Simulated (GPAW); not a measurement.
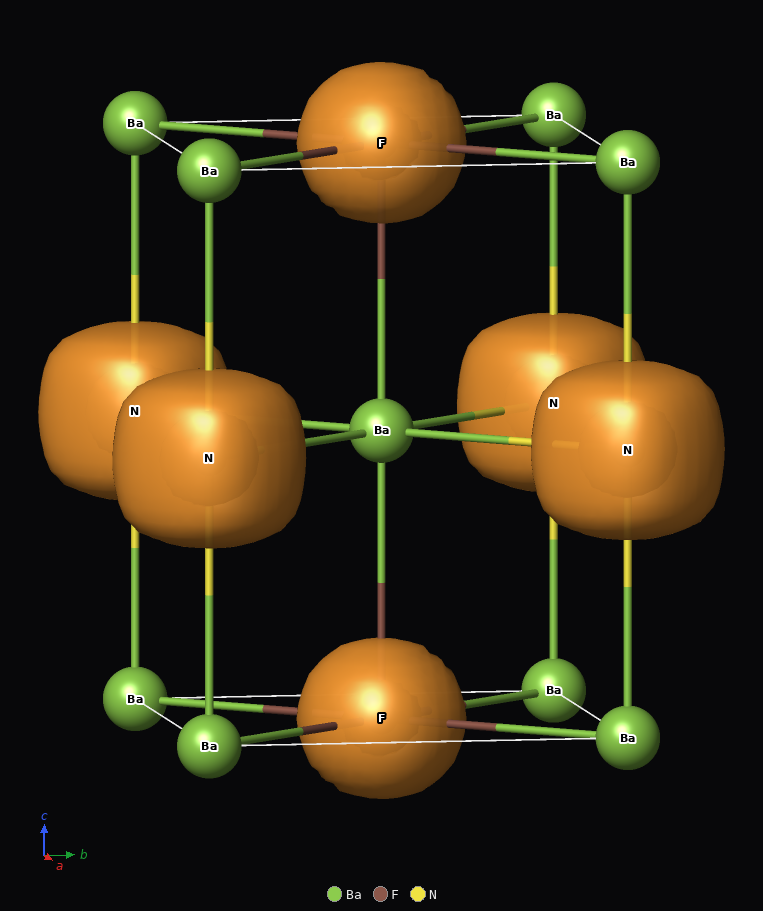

*Ba2NF. Isosurface of the electron localisation function at 0.75 (orange), seen slightly off an axis. Only the valence region is drawn (cores and ρ < 0.01 e/Å³ removed). Sticks mark near contacts.*

Space group P4/mmm; a structure from a database of computed crystals, not necessarily the ambient phase.

The calculation used GPAW, Kohn-Sham DFT of a periodic cell, PBE, GPAW PAW data sets (gpaw-data 1.2.1).

In a PAW calculation such maps are meaningful between the atoms, not at the nuclei.

> What do the ELF domains correspond to?

The ELF exceeds this value in one region wrapped around F (its valence shell) and one region wrapped around N (its valence shell), counted in one cell of 4 atoms. Any copies at cell faces, edges or corners count once. Profiles from the grid: Ba–F (2.80 Å): the ELF is about 0.15 at the midpoint; a closed-shell, largely ionic contact. Ba–N (2.80 Å): the ELF is about 0.15 at the midpoint (an ionic contact with no shared pair).

The PBE single point behind this (4 atoms in its input) needed 72 s of wall time on one thread of Intel Xeon at 2.6 GHz (Ice Lake). The host was shared, so the time is rough.
